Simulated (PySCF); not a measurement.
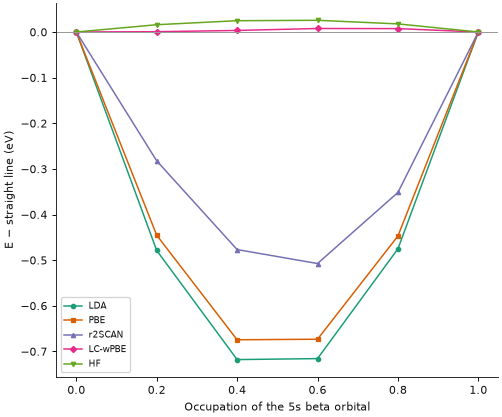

One 5s beta orbital of neutral technetium ([Kr] 4d⁵ 5s²) is emptied in steps. The plot gives the energy less the straight line between the integer ends. PySCF, jorge-DZP-DKH, spin-free X2C-1e, unrestricted single determinants, no spin-orbit coupling.

**Describe the curvature of each method.**

LDA: convex (delocalisation error), largest departure −0.72 eV, removal energy 7.639 eV; PBE: convex (delocalisation error), largest departure −0.67 eV, removal energy 7.107 eV; r2SCAN: convex (delocalisation error), largest departure −0.51 eV, removal energy 6.759 eV; LC-wPBE: nearly straight, largest departure 0.0077 eV, removal energy 6.746 eV; HF: concave (localisation error), largest departure 0.026 eV, removal energy 5.693 eV. The measured removal energy is 7.119 eV. The exact energy is a straight line between whole electron numbers.
